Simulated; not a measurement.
## Collinear magnetic orders of GdAg

Does GdAg prefer parallel or opposed moments?

Main program and level: unnamed code; LDA; plane-wave spin-polarised DFT, collinear, default PAW files, self-consistent single point.

In doubt: warnings of the run leave room for a lower electronic state (steps 3, 5), so energies may not be the lowest and differences between runs may mislead.

### Step 1. The starting structure

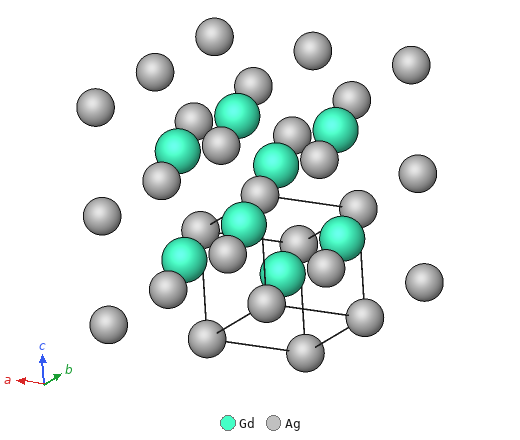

The cell as given, from a free direction (gadolinium teal, silver light grey). 2×2×2 cells are drawn. Some periodic images of atoms are drawn too.

Structure file:

```cif
data_structure
_symmetry_space_group_name_H-M 'Pm-3m'
_symmetry_Int_Tables_number 221
_cell_length_a 3.6530
_cell_length_b 3.6530
_cell_length_c 3.6530
_cell_angle_alpha 90.000
_cell_angle_beta 90.000
_cell_angle_gamma 90.000
_cell_volume 48.75
loop_
_atom_site_label
_atom_site_type_symbol
_atom_site_symmetry_multiplicity
_atom_site_Wyckoff_symbol
_atom_site_fract_x
_atom_site_fract_y
_atom_site_fract_z
_atom_site_occupancy
Gd1 Gd 1 b 0.50000 0.50000 0.50000 1
Ag1 Ag 1 a 0.00000 0.00000 0.00000 1
```

### Step 2. Start 1: ferro +

The first start has every moment pointing the same way.

The input, input.yaml:

```yaml
crystal:
  lattice:
    - [3.653, 0.0, 0.0]
    - [0.0, 3.653, 0.0]
    - [0.0, 0.0, 3.653]
  atoms:
    - { symbol: Gd, position: [0.5, 0.5, 0.5], spin: 7.0 }
    - { symbol: Ag, position: [0.0, 0.0, 0.0] }
magnetization:
  spin_polarized: true
kpoints:
  mp_grid: { grid: [10, 10, 10] }
hamiltonian:
  xc: lda
scf:
  occupations: { method: fermi_dirac, width: 0.1 }
checkpoint:
  write: ground.run
  compress: false
  write_wavefunctions: false
  write_every: 100000
```

On the command line:

```sh
dft run input.yaml --threads 2 --pin off --max-ram 5120MiB --backend cpu --events-out ev --progress --plain --runs-dir out
```

Numbers of over 12 decimals in the logs are rounded to 6 here.

The program printed:

```text
Engine: dft, aarch64-unknown-linux-gnu
Pseudopotentials: kind: paw
Pseudopotential: Gd, paw, valence charge 18, recommended cutoff 420 eV (normal), Gd.paw
Pseudopotential: Ag, paw, valence charge 19, recommended cutoff 420 eV (normal), Ag.paw
Functional definition: SPW92
  exchange = slater_x
  correlation = pw_c
Crystal: 2 atoms, lattice volume = 48.747 Å³
Basis set: ecut = 420 eV, 949 PW (Γ)
Bands: 27, of which v1, the nominal top of the filled ones, is band 19 counted from 1 (18 counted from 0)
Symmetry: 48 space group operations
Space group: Pm-3m (ITA 221), of the structure as read, at distance tolerance 3.7e-5 Å
Magnetic group: BNS 221.92 (UNI 1594), of the structure as read, at distance tolerance 3.7e-5 Å
k-points: 56 of 1000
Non-local potential: Gd, projectors of the file, l = 0: 3, l = 1: 2, l = 2: 2, l = 3: 3
Non-local potential: Ag, projectors of the file, l = 0: 3, l = 1: 2, l = 2: 2, l = 3: 1
PAW form: soft (Blöchl's): semilocal exchange-correlation on the pseudo side does not see the compensation charge
PAW frozen core: Gd, regenerated for the run's functional, and the local potential with it (the file was generated under x = pbe(κ = 0.804, μ = 0.219515), c = pbe(β = 0.066725))
PAW frozen core: Ag, regenerated for the run's functional, and the local potential with it (the file was generated under x = pbe(κ = 0.804, μ = 0.219515), c = pbe(β = 0.066725))
PAW one-centre angular grid: Gd, 590 points (default); XC on 64 Gauss nodes
PAW one-centre angular grid: Ag, 590 points (default); XC on 64 Gauss nodes
Initial density: superposition of atomic densities (chi_scale 0.1, normalization cell)
Starting moments: Σ|m| = 7 μB on 1 of 2 sites
Initial wavefunctions: pseudopotential atomic-orbital guess
Functional: x = slater, c = lda
SCF iter   1: F=—  HF=-16586.412608 eV  |F-HF|=—  |Δ(HF+E_count)|=         —  Δρ=4.55e-2 (↑4.34e-2 ↓4.55e-2)  dr2=4.30e0  dr2_m=6.47e-2  M=7.021 μB ∫|m|=7.028 μB  β_m=0.30  ethr=3.10e-3  ⟨swp⟩=4.8  Hψ=10539  notcnv=0
Mixer restart at iter 1: flushing history
preconditioner: auto → Kerker (q_TF=auto, 2.606 Å⁻¹)  [metal: Δε(μ)=0.011 eV  Ē_g=9.546 eV  σ=0.100 eV  W_gap=0.03  n_scr=18 (ndim 8)  ℏωp=27.6 eV  f_vac=0.000  D(μ)=3.27/eV (n_scr^D=32)]
spin=Collinear: Kerker preconditioning applied to the charge; magnetization (m = ρ↑ − ρ↓) channel mixes plain (no charge-response kernel on spin).
SCF iter   2: F=—  HF=-16585.699050 eV  |F-HF|=—  |Δ(HF+E_count)|=   7.14e-1  Δρ=2.29e-2 (↑1.78e-2 ↓2.29e-2)  dr2=7.51e-1  dr2_m=4.46e-2  M=7.021 μB ∫|m|=7.025 μB  β_m=0.41  ethr=3.10e-3  ⟨swp⟩=2.1  Hψ=5969  notcnv=0
SCF iter   3: F=—  HF=-16585.577507 eV  |F-HF|=—  |Δ(HF+E_count)|=   1.22e-1  Δρ=1.26e-2 (↑7.35e-3 ↓1.26e-2)  dr2=1.08e-1  dr2_m=2.14e-2  M=7.037 μB ∫|m|=7.040 μB  β_m=0.70  ethr=2.03e-3  ⟨swp⟩=2.1  Hψ=5205  notcnv=0
SCF iter   4: F=—  HF=-16585.605881 eV  |F-HF|=—  |Δ(HF+E_count)|=   2.84e-2  Δρ=5.02e-3 (↑4.08e-3 ↓5.02e-3)  dr2=6.00e-2  dr2_m=3.52e-4  M=7.100 μB ∫|m|=7.102 μB  β_m=0.60  ethr=2.91e-4  ⟨swp⟩=2.5  Hψ=6314  notcnv=0
SCF iter   5: F=—  HF=-16585.597475 eV  |F-HF|=—  |Δ(HF+E_count)|=   8.41e-3  Δρ=2.53e-3 (↑1.97e-3 ↓2.53e-3)  dr2=1.58e-2  dr2_m=2.82e-4  M=7.107 μB ∫|m|=7.109 μB  β_m=0.80  ethr=1.62e-4  ⟨swp⟩=2.2  Hψ=4786  notcnv=0
SCF iter   6: F=—  HF=-16585.594164 eV  |F-HF|=—  |Δ(HF+E_count)|=   3.31e-3  Δρ=8.21e-4 (↑8.11e-4 ↓8.21e-4)  dr2=1.13e-3  dr2_m=1.54e-5  M=7.132 μB ∫|m|=7.134 μB  β_m=0.90  ethr=4.27e-5  ⟨swp⟩=2.3  Hψ=4724  notcnv=0
SCF iter   7: F=—  HF=-16585.594141 eV  |F-HF|=—  |Δ(HF+E_count)|=   2.29e-5  Δρ=3.08e-4 (↑2.73e-4 ↓3.08e-4)  dr2=1.33e-4  dr2_m=6.19e-6  M=7.132 μB ∫|m|=7.135 μB  β_m=0.95  ethr=3.05e-6  ⟨swp⟩=2.4  Hψ=4423  notcnv=0
SCF iter   8: F=—  HF=-16585.594157 eV  |F-HF|=—  |Δ(HF+E_count)|=   1.59e-5  Δρ=7.12e-5 (↑4.16e-5 ↓7.12e-5)  dr2=2.85e-6  dr2_m=5.08e-7  M=7.131 μB ∫|m|=7.134 μB  β_m=0.98  ethr=3.59e-7  ⟨swp⟩=2.5  Hψ=4752  notcnv=0
SCF iter   9: F=—  HF=-16585.594161 eV  |F-HF|=—  |Δ(HF+E_count)|=   4.12e-6  Δρ=1.25e-5 (↑1.05e-5 ↓1.25e-5)  dr2=2.23e-7  dr2_m=2.23e-8  M=7.130 μB ∫|m|=7.133 μB  β_m=0.99  ethr=7.70e-9  ⟨swp⟩=2.0  Hψ=5051  notcnv=0
SCF iter  10: F=—  HF=-16585.594161 eV  |F-HF|=—  |Δ(HF+E_count)|=   2.14e-7  Δρ=4.36e-6 (↑3.30e-6 ↓4.36e-6)  dr2=1.78e-8  dr2_m=3.06e-9  M=7.130 μB ∫|m|=7.133 μB  β_m=0.99  ethr=6.04e-10  ⟨swp⟩=2.0  Hψ=4809  notcnv=0
SCF iter  11: F=-16585.594161 eV  HF=-16585.594161 eV  |F-HF|=1.09e-8  |Δ(HF+E_count)|=   1.88e-8  Δρ=4.20e-6 (↑8.47e-7 ↓4.20e-6)  dr2=8.66e-9  dr2_m=2.18e-9  M=7.130 μB ∫|m|=7.133 μB  ethr=4.82e-11  ⟨swp⟩=1.9  Hψ=8968  notcnv=0
SCF 1 converged in 11 iterations: F = -16585.594161 eV  dr2 = 8.66e-9
  greatest PAW one-centre occupation: 1.003 electrons in one spin orbital (limit 2), on the Ag atom at site 1 (counted from 0), in its partial waves of l = 0
SCF converged after 11 iterations
Magnetization: 7.1301 μB (22.0650 up, 14.9350 down)
Absolute magnetization: 7.1341 μB (∫|ρ↑−ρ↓|, with the PAW one-centre terms)
Spin contamination: 0.0258 ħ² per cell (⟨S²⟩ above its minimum at these occupations)
Per-site moments (μB) at R_I (Å): [(6.943389, 1.304981), (0.024439, 1.304981)]
Free energy (F): -16585.594161 eV
Harris-Foulkes:  -16585.594161 eV  (|F-HF|=1.09e-8)
Internal energy: -16585.502186 eV  (E = F + TS)
E sigma→0 (E₀):  -16585.548174 eV
Entropy (-TS):   -0.091976 eV (-45.988 meV/atom)
Fermi energy:    14.281905 eV
--- Per-component energies (eV) ---
  E_band       = -293.849526
  E_kinetic    = 927.270507
  E_local      = -4518.100620  (includes V_loc(G=0)·N_el)
  E_nonlocal   = 386.531162
  E_hartree    = 1960.377324
  E_xc         = -413.777770
  E_vxc        = -485.524193  (∫ρ·V_xc dr)
  E_paw        = -10018.094947  (= ΣΔE_a)
  E_vpaw       = -524.783629  (= ΣTr[D̂ρ^β])
  E_aug_tail   = 0.000249  (compensation charges beyond the density's cutoff)
  E_ewald      = -4911.711932
  E_core_change = 2.003841  (= ΣΔE_core)
  E_smearing   = -0.091976  (= −TS)
  E_closure    = 0.000000  (closes the sum)
  Σ components = -16585.594161   (vs F -16585.594161, Δ=0.00e0)
```

Elapsed: 6.8 s, on 2 threads of Arm Neoverse V1, shared host; peak memory 0.43 GiB; 12 s of CPU time.

Site moment by atom:

```csv
atom,site moment (μB)
Gd1,6.94
Ag2,0.02
```

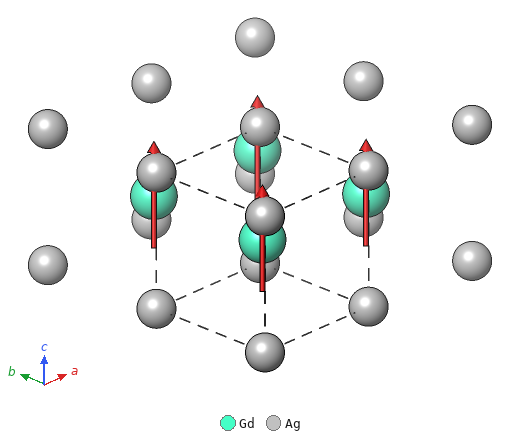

Site moment as arrows, the longest 6.94 μB. Up and down stand for the sign. Arrows give size and sign along the axis of quantisation, drawn up and down the page. 2×2×1 cells are drawn. Some periodic images of atoms are drawn too.

The run ends ferromagnetic, with moments up to 6.94 μB.

### Step 3. Run 2 (antiferro q=(1/2,1/2,1/2) +−)

Wavevectors q are in fractions of the reciprocal vectors of the first cell as typed.

Opposed moments come next; the k mesh has the same density, so that energies compare.

This order needs a doubled cell of 4 atoms.

input.yaml, the sections that differ from step 2:

```yaml
crystal:
  lattice:
    - [7.306, 0.0, 0.0]
    - [3.653, 3.653, 0.0]
    - [3.653, 0.0, 3.653]
  atoms:
    - { symbol: Gd, position: [0.75, 0.5, 0.5], spin: 7.0 }
    - { symbol: Gd, position: [0.25, 0.5, 0.5], spin: -7.0 }
    - { symbol: Ag, position: [0.0, 0.0, 0.0] }
    - { symbol: Ag, position: [0.5, 0.0, 0.0] }
kpoints:
  mp_grid: { grid: [5, 10, 10] }
output:
  write_density: true
  write_potential: true
  elf: true
  volumetric_format: npy
# magnetization, hamiltonian, scf, checkpoint: as in step 2
```

The program printed:

```text
[...]
Crystal: 4 atoms, lattice volume = 97.494 Å³
Basis set: ecut = 420 eV, 1917 PW (Γ)
Bands: 53, of which v1, the nominal top of the filled ones, is band 37 counted from 1 (36 counted from 0)
[... 1 set-up line as in the run before ...]
[...]
k-points: 28 of 500
[...]
Starting moments: Σ|m| = 14 μB on 2 of 4 sites
Starting magnetic order: antiferromagnet; a translation exchanges its spin sublattices: spin-degenerate at every k-point
[...]
SCF iter   1: F=—  HF=-33172.809215 eV  |F-HF|=—  |Δ(HF+E_count)|=         —  Δρ=4.43e-2 (↑4.43e-2 ↓4.43e-2)  dr2=8.52e0  dr2_m=1.26e-1  M=0.000 μB ∫|m|=13.797 μB  β_m=0.30  ethr=3.10e-3  ⟨swp⟩=5.8  Hψ=4705  notcnv=0
[...]
SCF iter  11: F=-33171.172713 eV  HF=-33171.172713 eV  |F-HF|=1.03e-9  |Δ(HF+E_count)|=   1.08e-9  Δρ=6.97e-7 (↑6.97e-7 ↓6.97e-7)  dr2=1.73e-9  dr2_m=8.01e-11  M=0.000 μB ∫|m|=14.020 μB  ethr=6.93e-11  ⟨swp⟩=4.3  Hψ=4549  notcnv=0
SCF 1 converged in 11 iterations: F = -33171.172713 eV  dr2 = 1.73e-9
[...]
the search or the solves at the SCF's close seem to have found levels that the self-consistency loop had missed (the run counts 2). By its estimate they hold under 1e-12 electrons; where the run keeps them, the occupations were computed again with them
WARN: an SCF from ferromagnetic starting moments (-7.00, -7.00, 0.00, 0.00 Bohr magnetons, atom by atom) was not made, by what the run has read of turns of its moments that order reads lower: the deck asks for what bars it, or types moments that do (magnetization.spin_polarized, in the input reference, names some of the keys), or the run goes by scf.lower_state_search: light, the default, which as a rule tries one only behind a close that has lost an order of both signs, or on which an open d or half-filled 4f shell of a PAW file has lost a moment that was set nearer to Hund's than to what is left; [rest of the remark cut]
SCF converged after 11 iterations
Magnetization: 0.0000 μB (37.0000 up, 37.0000 down)
Absolute magnetization: 14.0226 μB (∫|ρ↑−ρ↓|, with the PAW one-centre terms)
[...]
Per-site moments (μB) at R_I (Å): [(6.908174, 1.304981), (-6.908174, 1.304981), (1.6275113851089702e-16, 1.304981), (-1.6275113851089793e-16, 1.304981)]
Free energy (F): -33171.172713 eV
[...]
Internal energy: -33170.998848 eV  (E = F + TS)
E sigma→0 (E₀):  -33171.085780 eV
Entropy (-TS):   -0.173865 eV (-43.466 meV/atom)
Fermi energy:    14.284682 eV
[...]
--- Band table (eV; the first three rows and the last of 56) ---
  k-point 0 ↑: bands = [... 33 lower, 10.0848, 12.8601, 12.8601, 12.8601, 14.5069, 14.7394, 14.7394, 14.7394, ... 12 higher]
  k-point 1 ↑: bands = [... 33 lower, 10.0833, 12.6608, 13.0123, 13.0123, 14.6132, 14.7248, 14.7423, 14.7423, ... 12 higher]
  k-point 2 ↑: bands = [... 33 lower, 10.0792, 12.3394, 13.4359, 13.4359, 14.6918, 14.7356, 14.7517, 14.7517, ... 12 higher]
  k-point 27 ↓: bands = [... 33 lower, 10.5890, 10.9934, 14.2830, 14.4129, 14.4971, 14.6995, 14.7084, 14.7959, ... 12 higher]
```

The job ended after 11 s (2 threads; peak memory 0.54 GiB).

Site moment by atom:

```csv
atom,site moment (μB)
Gd1,6.91
Gd2,-6.91
Ag3,0.00
Ag4,0.00
```

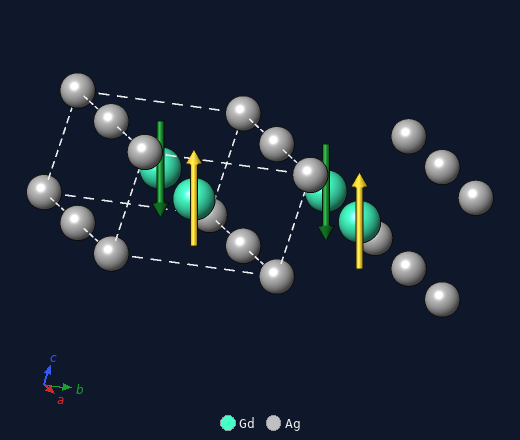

Site moment as arrows, the longest 6.91 μB. Up and down stand for the sign. Arrows give size and sign along the axis of quantisation, drawn up and down the page. The two directions have two colours. 1×2×1 cells are drawn. Some periodic images of atoms are drawn too.

The run ends antiferromagnetic, with moments up to 6.91 μB, 3.90 meV an atom above the first run in free energy.

### Step 4. Start 3: antiferro q=(0,1/2,1/2) +−

The density is converged from the given moments; the state reached depends on that start.

This order needs a doubled cell of 4 atoms.

This run holds the same structure in another cell (a 7.306 → 3.653 Å, b 5.166 → 7.306 Å, α 60.0 → 45.0°, β 45.0 → 90.0°, γ 45.0 → 90.0°).

input.yaml, the sections that differ from step 3:

```yaml
crystal:
  lattice:
    - [3.653, 0.0, 0.0]
    - [0.0, 7.306, 0.0]
    - [0.0, 3.653, 3.653]
  atoms:
    - { symbol: Gd, position: [0.5, 0.0, 0.5], spin: 7.0 }
    - { symbol: Gd, position: [0.5, 0.5, 0.5], spin: -7.0 }
    - { symbol: Ag, position: [0.0, 0.0, 0.0] }
    - { symbol: Ag, position: [0.0, 0.5, 0.0] }
kpoints:
  mp_grid: { grid: [10, 5, 10] }
# magnetization, hamiltonian, scf, checkpoint: as in step 3
# output: removed
```

The program printed:

```text
[...]
Crystal: 4 atoms, lattice volume = 97.494 Å³
Basis set: ecut = 420 eV, 1901 PW (Γ)
Bands: 53, of which v1, the nominal top of the filled ones, is band 37 counted from 1 (36 counted from 0)
Symmetry: 16 space group operations
[...]
k-points: 72 of 500
[...]
Starting moments: Σ|m| = 14 μB on 2 of 4 sites
[...]
Absolute magnetization: 14.3335 μB (∫|ρ↑−ρ↓|, with the PAW one-centre terms)
[...]
Per-site moments (μB) at R_I (Å): [(6.961626, 1.304981), (-6.961626, 1.304981), (-2.4974690779624745e-17, 1.304981), (2.4974690779624745e-17, 1.304981)]
Free energy (F): -33171.208655 eV
[...]
Internal energy: -33171.039316 eV  (E = F + TS)
E sigma→0 (E₀):  -33171.123985 eV
Entropy (-TS):   -0.169339 eV (-42.335 meV/atom)
Fermi energy:    14.275676 eV
[...]
[key lines of the parts left out:]
SCF converged after 11 iterations
Magnetization: 0.0000 μB (37.0000 up, 37.0000 down)
```

The job ended after 20 s (2 threads; peak memory 0.72 GiB).

Site moment by atom:

```csv
atom,site moment (μB)
Gd1,6.96
Gd2,-6.96
Ag3,0.00
Ag4,0.00
```

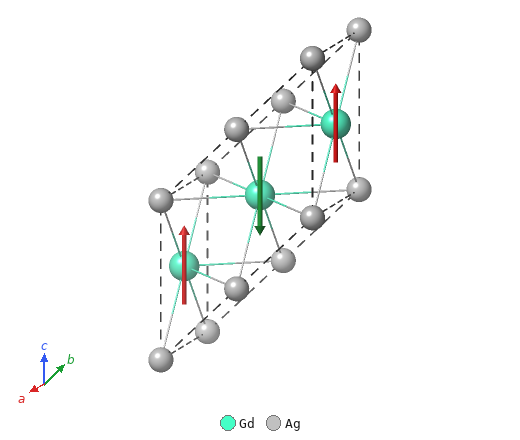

Site moment as arrows, the longest 6.96 μB. Up and down stand for the sign. Arrows give size and sign along the axis of quantisation, drawn up and down the page. The two directions have two colours. Some periodic images of atoms are drawn too.

The run ends antiferromagnetic, with moments up to 6.96 μB, 5.08 meV an atom below the first run in free energy.

### Step 5. Start 4: antiferro q=(0,0,1/2) +−

The density is converged from the given moments; the state reached depends on that start.

The cell is doubled to 4 atoms to hold this order.

This run holds the same structure in another cell (b 7.306 → 3.653 Å, c 5.166 → 7.306 Å, α 45.0 → 90.0°).

input.yaml, the sections that differ from step 4:

```yaml
crystal:
  lattice:
    - [3.653, 0.0, 0.0]
    - [0.0, 3.653, 0.0]
    - [0.0, 0.0, 7.306]
  atoms:
    - { symbol: Gd, position: [0.5, 0.5, 0.25], spin: 7.0 }
    - { symbol: Gd, position: [0.5, 0.5, 0.75], spin: -7.0 }
    - { symbol: Ag, position: [0.0, 0.0, 0.0] }
    - { symbol: Ag, position: [0.0, 0.0, 0.5] }
kpoints:
  mp_grid: { grid: [10, 10, 5] }
# magnetization, hamiltonian, scf, checkpoint: as in step 4
```

The program printed:

```text
[...]
Crystal: 4 atoms, lattice volume = 97.494 Å³
Basis set: ecut = 420 eV, 1921 PW (Γ)
Bands: 53, of which v1, the nominal top of the filled ones, is band 37 counted from 1 (36 counted from 0)
[... 1 set-up line as in the run before ...]
[...]
k-points: 63 of 500
[...]
Starting moments: Σ|m| = 14 μB on 2 of 4 sites
[...]
Absolute magnetization: 14.1413 μB (∫|ρ↑−ρ↓|, with the PAW one-centre terms)
[...]
Per-site moments (μB) at R_I (Å): [(6.925641, 1.304981), (-6.925641, 1.304981), (1.0191574838667737e-15, 1.304981), (-1.0139033043980719e-15, 1.304981)]
Free energy (F): -33171.176016 eV
[...]
Internal energy: -33170.996839 eV  (E = F + TS)
E sigma→0 (E₀):  -33171.086428 eV
Entropy (-TS):   -0.179177 eV (-44.794 meV/atom)
Fermi energy:    14.281046 eV
[...]
[key lines of the parts left out:]
SCF converged after 11 iterations
Magnetization: 0.0000 μB (37.0000 up, 37.0000 down)
```

Wall time 17 s (2 threads); peak memory 0.67 GiB.

The run ends antiferromagnetic, with moments up to 6.93 μB, 3.08 meV an atom above the first run in free energy.

### Step 6. Energies of the orders

Lowest of the starts tried; no proof of the ground state. Ranking, by row:

```csv
typed order,final state,order kept,energy over the lowest (meV an atom),energy (meV a magnetic atom),largest moment (μB),net moment (μB a cell),atoms
"antiferro q=(0,1/2,1/2) +-",antiferromagnetic,yes,0,0,6.962,0,4
ferro +,ferromagnetic,yes,5.083,10.17,6.943,7.13,2
"antiferro q=(0,0,1/2) +-",antiferromagnetic,yes,8.16,16.32,6.926,0,4
"antiferro q=(1/2,1/2,1/2) +-",antiferromagnetic,yes,8.985,17.97,6.908,0,4
```

### Step 7. Check by the couplings

Couplings from a run on the lowest state (constrained moments), the nearest shells, then any above a tenth of the largest J:

```csv
pair,distance (Å),mean J (meV),range within the shell (meV)
Gd–Gd,3.65,-0.687,0.14
Gd–Gd,5.17,-0.180,0.072
Gd–Gd,6.33,0.873,0
Gd–Gd,7.31,0.400,0.094
Gd–Gd,8.17,-0.00598,0.030
Gd–Gd,8.95,-0.115,0.011
Gd–Gd,10.33,0.00392,0.0082
```

With E = −Σ J e·e over ordered pairs, summed pair by pair out to 10.96 Å, the orders cost (meV a magnetic atom):

```csv
typed order,self-consistent,from the couplings
"antiferro q=(0,1/2,1/2) +-",0.0,0.0
ferro +,10.2,11.0
"antiferro q=(0,0,1/2) +-",16.3,15.7
"antiferro q=(1/2,1/2,1/2) +-",18.0,16.5
```

### Step 8. Results

```
lowest state found                : antiferromagnetic (typed antiferro q=(0,1/2,1/2) +−)
largest site moment in that state : 6.96 μB
net moment a cell in that state   : 0 μB
next state                        : ferromagnetic, 10.2 meV a magnetic atom higher
```

Of the runs that finished, the antiferromagnetic state from the start «antiferro q=(0,1/2,1/2) +−» lies lowest, with moments up to 6.96 μB, 10 meV a magnetic atom below the next, a ferromagnetic state. The moments on Gd change by no more than 1 % between the orders, so they keep their size. A coupling run on the lowest state with moments reads a negative rotation (-3.9 meV a cell at q = (-0.50, 0.00, -0.50) of its cell, a point of a coarse mesh), so another order, collinear or not, may lie lower; for orders in the ranking the self-consistent energies outweigh this reading. The couplings rank the orders as the self-consistent runs do; the largest miss is 1.46 meV, on an order at 18.0 meV. These are free energies at a smearing of 0.1 eV; extrapolated to zero width the step to the next state is 13.8 meV a magnetic atom.

What this leaves open: Only free energies at a smearing of 0.1 eV are compared; with states at the Fermi level the differences shift at zero width. Only 4 distinct end states were reached, which is no proof of the ground state: further patterns and wavevectors are not in the ranking. The cell is a database entry; whether it is the phase that this substance takes at low temperature was not checked, so the results belong to this structure alone. Without a U the 4f levels lie too near the Fermi level, which distorts moments, couplings and any orbital moment. The 4f shell is half filled, so it carries no orbital moment to first order.

[Logs and program files are shortened in this print: banners, set-up blocks, solver, clock and traceback lines can be left out without a mark of their own.]

[Logs are printed without paths, hosts, clocks, repeated set-up lines and the standing remarks that a program may print on its own settings, such as how far it seeks lower states.]

[Hosts, paths, dates, database ids (printed as entryN), source tags and the programs' standing remarks are cut or masked in the printed files.]

[Where a cell is said to come from a database of computed structures, the database is the Materials Project.]
